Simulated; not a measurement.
# V_N (site 1) in Si3N4 (P6_3/m): charge-transition levels and formation energies

Charge states of V_N (site 1) in Si3N4 (P6_3/m), set against the band edges. Model: a cell of 126 host atoms with 1 N taken out.

Main program and level: unnamed code; place-levels on PBEsol runs: charge-transition levels and formation energies with image-charge correction and potential alignment at the atomic sites; PAW set soft_1.

### Step 1. The structure

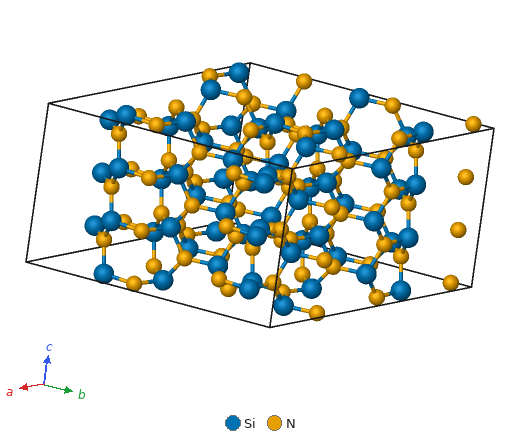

The cell as given, from a free direction (silicon blue, nitrogen orange). Bonds to atoms that aren't drawn are left out. Some periodic images of atoms are drawn too.

The cell holds 125 atoms: 54 Si and 71 N. Its edges and angles: a = 13.008 Å, b = 13.008 Å, c = 8.600 Å, α = 90.0°, β = 90.0°, γ = 120.0°. It derives from Si3N4 (space group P6_3/m). Nearest the centre at fractional (0.576, 0.453, 0.583): Si100 at 1.71 Å, Si59 at 1.71 Å, Si56 at 1.71 Å, N62 at 2.74 Å, N122 at 2.77 Å, N81 at 2.77 Å, N74 at 2.77 Å, N115 at 2.77 Å.

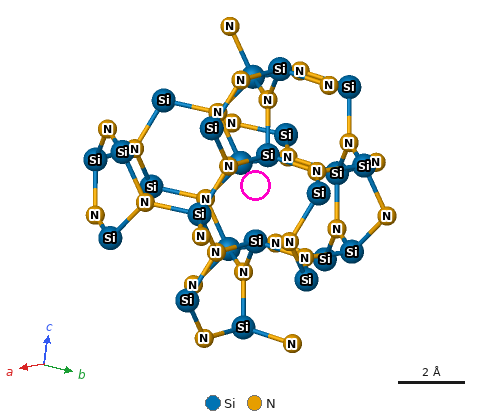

The atoms within 5 Å of the centre. A ring marks the centre wherever it is empty.

The host's dielectric constants go in as inputs: (4.29, 4.29, 4.37) for the electrons alone, (8.29, 8.29, 8.25) with the ions, from a response run on this crystal (DFPT, PBEsol) at that run's own cell.

The relaxed host is scaled by −1.5 % along all axes; the dielectric constants are those of the unstrained host.

The cell's shortest repeat is 8.6 Å.

### Step 2. The runs of each charge state

A transition level is the Fermi level at which two charge states cost the same, so each charge needs its own total energy, at its own relaxed structure.

Each atom starts 0.05 Å or so off its site in a random direction: a symmetric start keeps its symmetry, and would miss off-centre moves and Jahn–Teller distortions. Forces are taken at one point at (¼, ¼, ¼). The cell holds 1 electron fewer than the neutral one, with a uniform background that keeps it neutral on the whole.

The sampling was tested on the host first: at the k-points planned (1x1x1 shifted 0.25 0.25 0.25) its energy lies 0.000 eV an atom from the dense-mesh value, under the bound of 0.02 eV set for this test; that bounds the host's error, not the defect's.

One state's input; the others differ in charge, spin, start and seed, and in occupations where the table says so.

qp1.relax/input.yaml reads:

```yaml
crystal:
  lattice:
    - [11.26513559, 6.50392907, 0.0]
    - [-11.26513559, 6.50392907, 0.0]
    - [0.0, 0.0, 2.86660194]
  atoms:
    - { symbol: Si, position: [0.01950046, 0.80655545, 0.75] }
    - { symbol: Si, position: [0.3528338, 0.47322211, 0.75] }
    - { symbol: Si, position: [0.68616713, 0.13988878, 0.75] }
    - { symbol: Si, position: [0.21294502, 0.01950046, 0.25] }
    - { symbol: Si, position: [0.54627835, 0.68616713, 0.25] }
    - { symbol: Si, position: [0.87961168, 0.3528338, 0.25] }
    - { symbol: Si, position: [0.13988878, 0.45372165, 0.25] }
    - { symbol: Si, position: [0.47322211, 0.12038832, 0.25] }
    - { symbol: Si, position: [0.80655545, 0.78705498, 0.25] }
    - { symbol: Si, position: [0.19344455, 0.21294502, 0.75] }
    - { symbol: Si, position: [0.52677789, 0.87961168, 0.75] }
    - { symbol: Si, position: [0.86011122, 0.54627835, 0.75] }
    - { symbol: Si, position: [0.12038832, 0.6471662, 0.75] }
    - { symbol: Si, position: [0.45372165, 0.31383287, 0.75] }
    - { symbol: Si, position: [0.78705498, 0.98049954, 0.75] }
    - { symbol: Si, position: [0.31383287, 0.86011122, 0.25] }
    - { symbol: Si, position: [0.6471662, 0.52677789, 0.25] }
    - { symbol: Si, position: [0.98049954, 0.19344455, 0.25] }
    - { symbol: "N", position: [0.0, 0.66666667, 0.75] }
    - { symbol: "N", position: [0.33333333, 0.33333333, 0.75] }
    - { symbol: "N", position: [0.66666667, 0.0, 0.75] }
    - { symbol: "N", position: [0.0, 0.33333333, 0.25] }
    - { symbol: "N", position: [0.33333333, 0.0, 0.25] }
    - { symbol: "N", position: [0.66666667, 0.66666667, 0.25] }
    - { symbol: "N", position: [0.21345843, 0.45653274, 0.75] }
    - { symbol: "N", position: [0.54679176, 0.12319941, 0.75] }
    - { symbol: "N", position: [0.8801251, 0.78986608, 0.75] }
    - { symbol: "N", position: [0.09025902, 0.8801251, 0.25] }
    - { symbol: "N", position: [0.42359235, 0.54679176, 0.25] }
    - { symbol: "N", position: [0.75692569, 0.21345843, 0.25] }
    - { symbol: "N", position: [0.12319941, 0.57640765, 0.25] }
    - { symbol: "N", position: [0.45653274, 0.24307431, 0.25] }
    - { symbol: "N", position: [0.78986608, 0.90974098, 0.25] }
    - { symbol: "N", position: [0.21013392, 0.09025902, 0.75] }
    - { symbol: "N", position: [0.54346726, 0.75692569, 0.75] }
    - { symbol: "N", position: [0.87680059, 0.42359235, 0.75] }
    - { symbol: "N", position: [0.1198749, 0.21013392, 0.25] }
    - { symbol: "N", position: [0.45320824, 0.87680059, 0.25] }
    - { symbol: "N", position: [0.78654157, 0.54346726, 0.25] }
    - { symbol: "N", position: [0.24307431, 0.78654157, 0.75] }
    - { symbol: "N", position: [0.57640765, 0.45320824, 0.75] }
    - { symbol: "N", position: [0.90974098, 0.1198749, 0.75] }
  supercell: [1, 1, 3]
  defects: [{ vacancy: 82 }]
total_charge: 1
basis:
  ecutwfc: 420
  xc_grid: 2
hamiltonian:
  xc: pbesol
  pseudopotentials: { kind: paw, paw: { folder: soft_1 }, xc_functional: pbe }
kpoints:
  mp_grid: { grid: [1, 1, 1], shift: [0.25, 0.25, 0.25] }
scf:
  occupations: { method: fixed }
  max_iter: 60
output:
  forces: true
  charged_corrections: { epsilon: [4.29, 4.29, 4.37], static_epsilon: [8.29, 8.29, 8.25] }
relax:
  f_tol: 0.02
  max_steps: 80
  random_displacement: { amplitude: 0.05, seed: 2988 }
checkpoint:
  write: "../qp1.relax.run"
  compress: false
  write_wavefunctions: true
  write_every: 100000
```

Run with:

```bash
$ dft run input.yaml --threads 4 --pin off --max-ram 15073MiB --backend cpu --events-out ev --progress --plain --runs-dir out
```

Defect states can disperse in a cell of this size, so the energy is taken again at a 2×2×2 shifted mesh, on the relaxed structure.

The run of this state that the levels use, under PBEsol:

qp1.point/input.yaml reads:

```yaml
crystal:
  checkpoint: "../qp1.relax.run"
  host: checkpoint
total_charge: 1
basis:
  ecutwfc: 420
  xc_grid: 2
hamiltonian:
  xc: pbesol
  pseudopotentials: { kind: paw, paw: { folder: soft_1 }, xc_functional: pbe }
kpoints:
  mp_grid: { grid: [2, 2, 2], shift: [0.5, 0.5, 0.5] }
scf:
  occupations: { method: fermi_dirac, width: 0.01 }
  max_iter: 60
output:
  forces: true
  eigenvalues: true
  charged_corrections:
    epsilon: [4.29, 4.29, 4.37]
    static_epsilon: [8.29, 8.29, 8.25]
    defect_position: [0.576408, 0.453208, 0.583333]
  eigenstates: { localisation: true }
  populations: true
  band_densities: [{ bands: [v1, v1] }, { bands: [c1, c1] }]
  write_density: true
  write_potential: true
  volumetric_format: npy
checkpoint:
  read: "../qp1.relax.run"
  write: "../qp1.point.run"
  compress: false
  write_wavefunctions: false
  write_every: 100000
```

Relaxations under PBEsol at one point at (¼, ¼, ¼); times on 4 threads of Arm Neoverse V2, shared host:

```
charge  moment (μB)  occupations        outcome  steps  largest displacement against the far atoms (Å)     time
     0            1        fixed      converged     13                                            0.25  8.9 min
    +1            0        fixed      converged      7                                            0.09  2.6 min
    +2            1        fixed      converged      7                                            0.10  6.6 min
    +3            0        fixed  not converged      -                                               -     75 s
    +3            0  fermi-dirac      converged      7                                            0.10  2.8 min
    +3            2        fixed      converged      7                                            0.10  6.8 min
```

Single points under PBEsol at a 2×2×2 shifted mesh; times on 4 threads of Arm Neoverse V2, shared host:

```csv
charge,moment (μB),occupations,outcome,time
0,1,fermi-dirac,converged,5.6 min
+1,0,fermi-dirac,converged,2.6 min
+2,1,fermi-dirac,converged,7 min
+3,0,fermi-dirac,converged,3.3 min
+3,2,fermi-dirac,converged,6.9 min
```

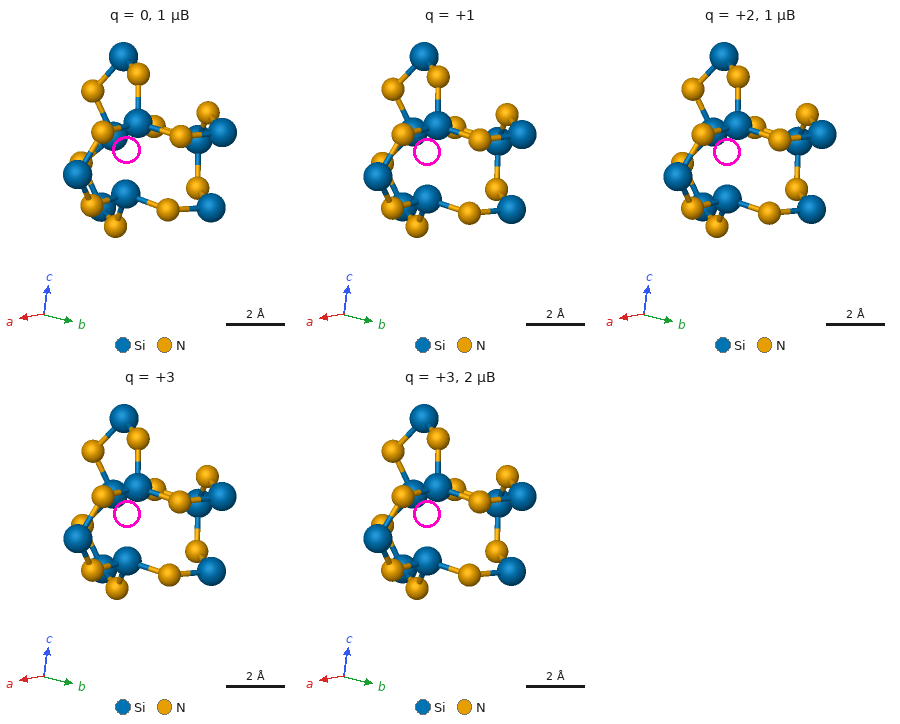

The structures near the centre after relaxation with PBEsol, by charge. A ring marks the centre wherever it is empty.

Distances (Å) from the ideal centre to the nearest atoms after relaxation with PBEsol:

```csv
charge,moment (μB),1.,2.,3.,4.,5.,6.
0,1,Si 1.53,Si 1.53,Si 1.71,N 2.58,N 2.64,N 2.65
+1,0,Si 1.66,Si 1.67,Si 1.71,N 2.68,N 2.70,N 2.70
+2,1,Si 1.66,Si 1.67,Si 1.70,N 2.68,N 2.70,N 2.70
+3,0,Si 1.67,Si 1.67,Si 1.68,N 2.67,N 2.70,N 2.70
+3,2,Si 1.66,Si 1.67,Si 1.69,N 2.67,N 2.70,N 2.71
```

(Continued in part 2 of 2.)

[Logs are printed without paths, hosts, clocks, repeated set-up lines and the standing remarks that a program may print on its own settings, such as how far it seeks lower states.]

[Hosts, paths, dates, database ids (printed as entryN), source tags and the programs' standing remarks are cut or masked in the printed files.]

[Where a table of states has a column of steps, it counts the stored structures, which are thinned; the runs took as many ionic steps or more.]

[A defect's name tells the site on which it was built; relaxed atoms can leave that site.]

[For some hosts the program warned that the k-mesh of the response run may be too coarse for force constants and the static dielectric constant; such warnings are not shown here.]
